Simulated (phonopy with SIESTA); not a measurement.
# How the atoms of MoS₂ vibrate

MoS₂, trigonal, space group R3m (No. 160), a = 3.108 Å and c = 17.021 Å. The arrows show how the atoms move in two of the vibrations at the zone centre; half a period later all arrows turn round. Modes computed with LDA in SIESTA and phonopy from the forces in 1 × 1 × 1 supercells with displaced atoms (9 × 9 × 9 k-points for the unit cell).

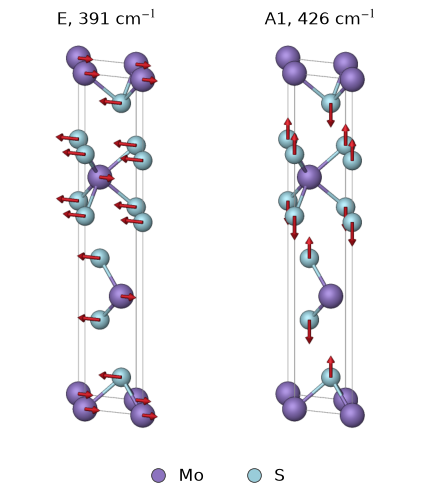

The E mode at 391 cm⁻¹ is twofold, so the motion can also point elsewhere; in it S has 60 % of the kinetic energy. The A1 mode at 426 cm⁻¹: S has 100 % of the kinetic energy.

Run time: 7.7 min on 4 threads of Arm Neoverse V1, shared host (SIESTA, forces on displaced supercells, LDA, MoS2, 3 atoms, k-mesh 9×9×9, basis DZP, supercell 1×1×1).
